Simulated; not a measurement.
**LaNbO4 (C2/c): the host for defect calculations**

Aim: the runs on the perfect crystal LaNbO4 (C2/c) that a defect calculation needs first.

Method: plane-wave PAW DFT, LDA; single point of the host's primitive cell on a dense mesh, in the first sound run; inputs show where later runs differ.

## 1. Set-up

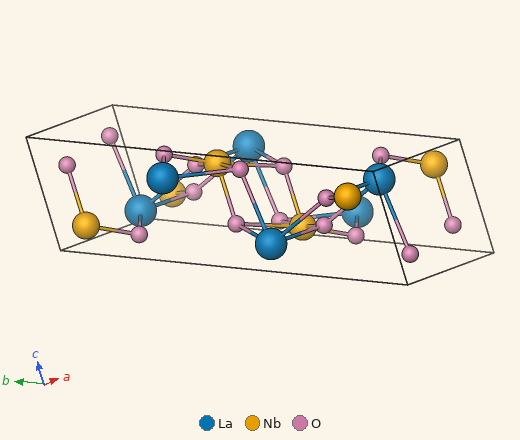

Start, viewed from a free direction; lanthanum blue, niobium orange, oxygen pink. This picture shows the conventional cell, with its axes. Some periodic images of atoms are drawn too.

## 2. Primitive cell on a dense mesh

A dense mesh gives the host's converged energy, against which the supercell's sampling is tested.

File dense/input.yaml:

```yaml
crystal:
  lattice:
    - [3.5788234939, -5.6333765763, 0.0346514914]
    - [3.5788234939, 5.6333765763, 0.0346514914]
    - [-3.2996858865, 0.0, 3.8901159633]
  atoms:
    - { symbol: La, position: [0.6314515969, 0.3685484031, 0.75] }
    - { symbol: La, position: [0.3685484031, 0.6314515969, 0.25] }
    - { symbol: Nb, position: [0.098126529, 0.901873471, 0.75] }
    - { symbol: Nb, position: [0.901873471, 0.098126529, 0.25] }
    - { symbol: O, position: [0.7984677505, 0.7375102985, 0.3019856857] }
    - { symbol: O, position: [0.2624897015, 0.2015322495, 0.1980143143] }
    - { symbol: O, position: [0.2015322495, 0.2624897015, 0.6980143143] }
    - { symbol: O, position: [0.7375102985, 0.7984677505, 0.8019856857] }
    - { symbol: O, position: [0.0562581493, 0.6451411214, 0.8380141612] }
    - { symbol: O, position: [0.3548588786, 0.9437418507, 0.6619858388] }
    - { symbol: O, position: [0.9437418507, 0.3548588786, 0.1619858388] }
    - { symbol: O, position: [0.6451411214, 0.0562581493, 0.3380141612] }
basis:
  ecutwfc: 420
  xc_grid: 2
hamiltonian:
  xc: lda
kpoints:
  mp_grid: { grid: [6, 6, 7] }
scf:
  occupations: { method: fermi_dirac, width: 0.01 }
  max_iter: 80
```

Launch:

```bash
$ dft run input.yaml --threads 4 --pin off --max-ram 7536MiB --backend cpu --events-out ev --progress --plain --runs-dir out
```

Numbers of over 12 decimals in the logs are rounded to 6 here.

Output:

```text
Engine: dft, x86_64-unknown-linux-gnu
Pseudopotentials: kind: paw
Pseudopotential: La, paw, valence charge 11, recommended cutoff 420 eV (normal), La.paw
Pseudopotential: Nb, paw, valence charge 13, recommended cutoff 420 eV (normal), Nb.paw
Pseudopotential: O, paw, valence charge 6, recommended cutoff 420 eV (normal), O.paw
Functional definition: SPW92
  exchange = slater_x
  correlation = pw_c
Crystal: 12 atoms, lattice volume = 158.144 Å³
Basis set: ecut = 420 eV, 3079 PW (Γ), exchange–correlation on 90×90×72 points (8 copies of the dense FFT grid, shifted against one another)
Bands: 60, of which v1, the nominal top of the filled ones, is band 48 counted from 1 (47 counted from 0)
Symmetry: 4 space group operations
Space group: C2/c (ITA 15), of the structure as read, at distance tolerance 5.4e-5 Å
k-points: 76 of 252
Non-local potential: La, projectors of the file, l = 0: 3, l = 1: 2, l = 2: 2, l = 3: 3
Non-local potential: Nb, projectors of the file, l = 0: 3, l = 1: 2, l = 2: 2, l = 3: 1
Non-local potential: O, projectors of the file, l = 0: 2, l = 1: 2, l = 2: 1
PAW form: soft (Blöchl's): semilocal exchange-correlation on the pseudo side does not see the compensation charge
PAW frozen core: La, regenerated for the run's functional, and the local potential with it (the file was generated under x = pbe(κ = 0.804, μ = 0.219515), c = pbe(β = 0.066725))
PAW frozen core: Nb, regenerated for the run's functional, and the local potential with it (the file was generated under x = pbe(κ = 0.804, μ = 0.219515), c = pbe(β = 0.066725))
PAW frozen core: O, regenerated for the run's functional, and the local potential with it (the file was generated under x = pbe(κ = 0.804, μ = 0.219515), c = pbe(β = 0.066725))
PAW one-centre angular grid: La, 590 points (default); XC on 64 Gauss nodes
PAW one-centre angular grid: Nb, 590 points (default); XC on 64 Gauss nodes
PAW one-centre angular grid: O, 110 points (default); XC on 64 Gauss nodes
Initial density: superposition of atomic densities (neutral atoms: chi_scale 0, normalization atom), corrected by the library's trained network
Initial wavefunctions: pseudopotential atomic-orbital guess
Functional: x = slater, c = lda
SCF iter   1: F=—  HF=-25498.114177 eV  |F-HF|=—  |Δ(HF+E_count)|=         —  Δρ=1.76e-2  dr2=4.52e-1  ethr=1.77e-3  ⟨swp⟩=6.8  Hψ=18707  notcnv=0  defer=10
preconditioner: auto → Resta (q_TF=auto, 2.511 Å⁻¹)  ε∞=6.0  [insulator: Δε(μ)=3.322 eV  Ē_g=11.552 eV  σ=0.010 eV  W_gap=1.00  n_scr=36 (ndim 8)  ℏωp=25.7 eV  f_vac=0.027  D(μ)=0.00/eV (n_scr^D=0)  ε∞_Penn≈6.0]
SCF iter   2: F=—  HF=-25498.021245 eV  |F-HF|=—  |Δ(HF+E_count)|=   9.29e-2  Δρ=6.35e-3  dr2=4.35e-2  ethr=4.71e-4  ⟨swp⟩=2.6  Hψ=8515  notcnv=0  defer=579
SCF iter   3: F=—  HF=-25498.012808 eV  |F-HF|=—  |Δ(HF+E_count)|=   8.44e-3  Δρ=2.53e-3  dr2=6.34e-3  ethr=4.53e-5  ⟨swp⟩=2.6  Hψ=6930  notcnv=0  defer=199
automatic band count: iteration 3 solves 55 bands in place of 60: the levels show a gap, and the empty bands left out lie too high to hold charge; the band table lists the bands solved (type scf.n_extra_bands for more)
SCF iter   4: F=—  HF=-25498.011473 eV  |F-HF|=—  |Δ(HF+E_count)|=   1.33e-3  Δρ=8.20e-4  dr2=1.04e-3  ethr=6.61e-6  ⟨swp⟩=3.1  Hψ=7140  notcnv=0  defer=199
SCF iter   5: F=—  HF=-25498.011302 eV  |F-HF|=—  |Δ(HF+E_count)|=   1.71e-4  Δρ=2.84e-4  dr2=1.32e-4  ethr=1.08e-6  ⟨swp⟩=2.0  Hψ=6536  notcnv=0  defer=199
SCF iter   6: F=—  HF=-25498.011235 eV  |F-HF|=—  |Δ(HF+E_count)|=   6.63e-5  Δρ=7.99e-5  dr2=1.22e-5  ethr=1.38e-7  ⟨swp⟩=2.0  Hψ=7206  notcnv=0  defer=199
SCF iter   7: F=—  HF=-25498.011238 eV  |F-HF|=—  |Δ(HF+E_count)|=   2.43e-6  Δρ=1.41e-5  dr2=4.27e-7  ethr=1.27e-8  ⟨swp⟩=2.4  Hψ=6770  notcnv=0  defer=199
SCF iter   8: F=-25498.011238 eV  HF=-25498.011238 eV  |F-HF|=5.58e-9  |Δ(HF+E_count)|=   1.48e-7  Δρ=2.92e-6  dr2=1.92e-8  ethr=1.65e-10  ⟨swp⟩=3.0  Hψ=8589  notcnv=0
SCF 1 converged in 8 iterations: F = -25498.011238 eV  dr2 = 1.92e-8
  greatest PAW one-centre occupation: 0.998 electrons in one spin orbital (limit 2), on the Nb atom at site 3 (counted from 0), in its partial waves of l = 0
SCF converged after 8 iterations
Free energy (F): -25498.011238 eV
Harris-Foulkes:  -25498.011238 eV  (|F-HF|=5.58e-9)
Internal energy: -25498.011238 eV  (E = F + TS)
E sigma→0 (E₀):  -25498.011238 eV
Fermi energy:    11.151406 eV
--- Per-component energies (eV) ---
  E_band       = -312.641913
  E_kinetic    = 2576.615134
  E_local      = -5340.342124  (includes V_loc(G=0)·N_el)
  E_nonlocal   = 839.463632
  E_hartree    = 1866.388620
  E_xc         = -1210.038430
  E_vxc        = -1471.610522  (∫ρ·V_xc dr)
  E_paw        = -17594.080865  (= ΣΔE_a)
  E_vpaw       = -649.568258  (= ΣTr[D̂ρ^β])
  E_aug_tail   = 0.020102  (compensation charges beyond the density's cutoff)
  E_ewald      = -6638.309499
  E_core_change = 2.272193  (= ΣΔE_core)
  E_smearing   = -0.000000  (= −TS)
  E_closure    = 0.000000  (closes the sum)
  Σ components = -25498.011238   (vs F -25498.011238, Δ=0.00e0)
```

It took 5.5 s on 4 threads of Intel Xeon Platinum 8488C (Sapphire Rapids), shared host; peak memory 0.94 GiB.

In the SCF lines HF is the Harris–Foulkes energy and dr2 the Hartree energy of the density residual, in eV; the loop may stop once dr2 is under the threshold and the program's other checks hold. Hψ counts applications of the Hamiltonian.

## 3. Self-consistent run

This step: plane-wave PAW DFT, LDA; single point of the defect-free supercell, a test of its k-points.

System of this step: LaNbO4 (C2/c). The cell holds 96 atoms: 16 La, 16 Nb and 64 O. Cell: a = 12.368 Å, b = 11.056 Å, c = 13.348 Å, α = 67.8°, β = 51.1°, γ = 87.8°.

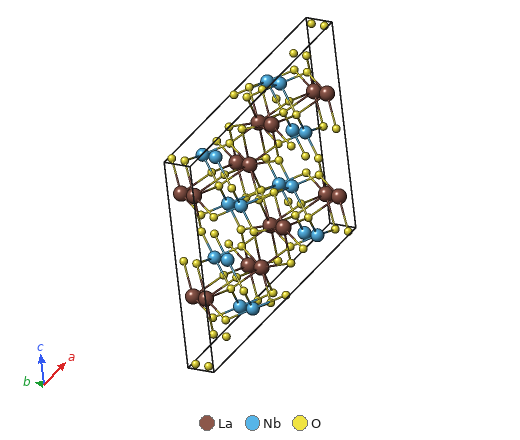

The cell of this step (lanthanum brown, niobium blue, oxygen yellow). Bonds to atoms that aren't drawn are left out. Some periodic images of atoms are drawn too.

File pristine.sampling/input.yaml:

```yaml
crystal:
  lattice:
    - [-3.2996858865, 11.2667531525, 3.8901159633]
    - [7.7159222025, 0.0, 7.9188378919]
    - [7.1576469877, 11.2667531525, 0.0693029827]
  atoms:
    - { symbol: La, position: [0.0592742016, 0.3453628992, 0.3092742016] }
    - { symbol: La, position: [0.0592742016, 0.3453628992, 0.8092742016] }
    - { symbol: La, position: [0.5592742016, 0.0953628992, 0.3092742016] }
    - { symbol: La, position: [0.5592742016, 0.0953628992, 0.8092742016] }
    - { symbol: La, position: [0.4407257984, 0.4046371008, 0.1907257984] }
    - { symbol: La, position: [0.4407257984, 0.4046371008, 0.6907257984] }
    - { symbol: La, position: [0.9407257984, 0.1546371008, 0.1907257984] }
    - { symbol: La, position: [0.9407257984, 0.1546371008, 0.6907257984] }
    - { symbol: Nb, position: [0.3259367355, 0.2120316322, 0.0759367355] }
    - { symbol: Nb, position: [0.3259367355, 0.2120316322, 0.5759367355] }
    - { symbol: Nb, position: [0.8259367355, 0.4620316322, 0.0759367355] }
    - { symbol: Nb, position: [0.8259367355, 0.4620316322, 0.5759367355] }
    - { symbol: Nb, position: [0.1740632645, 0.0379683678, 0.4240632645] }
    - { symbol: Nb, position: [0.1740632645, 0.0379683678, 0.9240632645] }
    - { symbol: Nb, position: [0.6740632645, 0.2879683678, 0.4240632645] }
    - { symbol: Nb, position: [0.6740632645, 0.2879683678, 0.9240632645] }
    - { symbol: O, position: [0.2517589676, 0.025113359, 0.2177623064] }
    - { symbol: O, position: [0.2517589676, 0.025113359, 0.7177623064] }
    - { symbol: O, position: [0.7517589676, 0.275113359, 0.2177623064] }
    - { symbol: O, position: [0.7517589676, 0.275113359, 0.7177623064] }
    - { symbol: O, position: [0.4677623064, 0.365126004, 0.0017589676] }
    - { symbol: O, position: [0.4677623064, 0.365126004, 0.5017589676] }
    - { symbol: O, position: [0.9677623064, 0.115126004, 0.0017589676] }
    - { symbol: O, position: [0.9677623064, 0.115126004, 0.5017589676] }
    - { symbol: O, position: [0.2482410324, 0.224886641, 0.2822376936] }
    - { symbol: O, position: [0.2482410324, 0.224886641, 0.7822376936] }
    - { symbol: O, position: [0.7482410324, 0.474886641, 0.2822376936] }
    - { symbol: O, position: [0.7482410324, 0.474886641, 0.7822376936] }
    - { symbol: O, position: [0.0322376936, 0.384873996, 0.4982410324] }
    - { symbol: O, position: [0.0322376936, 0.384873996, 0.9982410324] }
[... 60 atom lines left out ...]
    - { symbol: O, position: [0.609121994, 0.7764319224, 0.0964365199] }
    - { symbol: O, position: [0.609121994, 0.7764319224, 0.5964365199] }
    - { symbol: O, position: [0.3464365199, 0.9957888206, 0.359121994] }
    - { symbol: O, position: [0.3464365199, 0.9957888206, 0.859121994] }
    - { symbol: O, position: [0.8464365199, 0.7457888206, 0.359121994] }
    - { symbol: O, position: [0.8464365199, 0.7457888206, 0.859121994] }
basis:
  ecutwfc: 420
  xc_grid: 2
hamiltonian:
  xc: lda
kpoints:
  mp_grid: { grid: [1, 1, 1] }
scf:
  occupations: { method: fermi_dirac, width: 0.01 }
  max_iter: 80
```

Output:

```text
[...]
Crystal: 96 atoms, lattice volume = 1265.155 Å³
Basis set: ecut = 420 eV, 24725 PW (Γ), exchange–correlation on 180×150×180 points (8 copies of the dense FFT grid, shifted against one another)
Bands: 480, of which v1, the nominal top of the filled ones, is band 384 counted from 1 (383 counted from 0)
Symmetry: 16 space group operations
[...]
k-points: 1
[...]
SCF iter   1: F=—  HF=-203984.870438 eV  |F-HF|=—  |Δ(HF+E_count)|=         —  Δρ=1.76e-2  dr2=3.59e0  ethr=1.77e-3  ⟨swp⟩=7.0  Hψ=1797  notcnv=0  defer=56
[...]
SCF iter   8: F=-203984.052215 eV  HF=-203984.052215 eV  |F-HF|=1.83e-8  |Δ(HF+E_count)|=   1.22e-6  Δρ=3.29e-6  dr2=1.75e-7  ethr=1.30e-10  ⟨swp⟩=3.0  Hψ=849  notcnv=0
SCF 1 converged in 8 iterations: F = -203984.052215 eV  dr2 = 1.75e-7
[...]
SCF converged after 8 iterations
Free energy (F): -203984.052215 eV
[...]
Internal energy: -203984.052215 eV  (E = F + TS)
E sigma→0 (E₀):  -203984.052215 eV
Fermi energy:    11.150630 eV
[...]
```

Wall time 6.5 s (4 threads); peak memory 2 GiB.

This step gave:

* energy over dense mesh: 3.93e-4 eV/atom

(Part 1 of 3 ends here.)

[Logs are printed without paths, hosts, clocks, repeated set-up lines and the standing remarks that a program may print on its own settings, such as how far it seeks lower states.]

[Hosts, paths, dates, database ids (printed as entryN), source tags and the programs' standing remarks are cut or masked in the printed files.]

[Runs of the host that timed out are not shown.]

[For some hosts the program warned that the k-mesh of the response run may be too coarse for force constants and the static dielectric constant; such warnings are not always shown.]
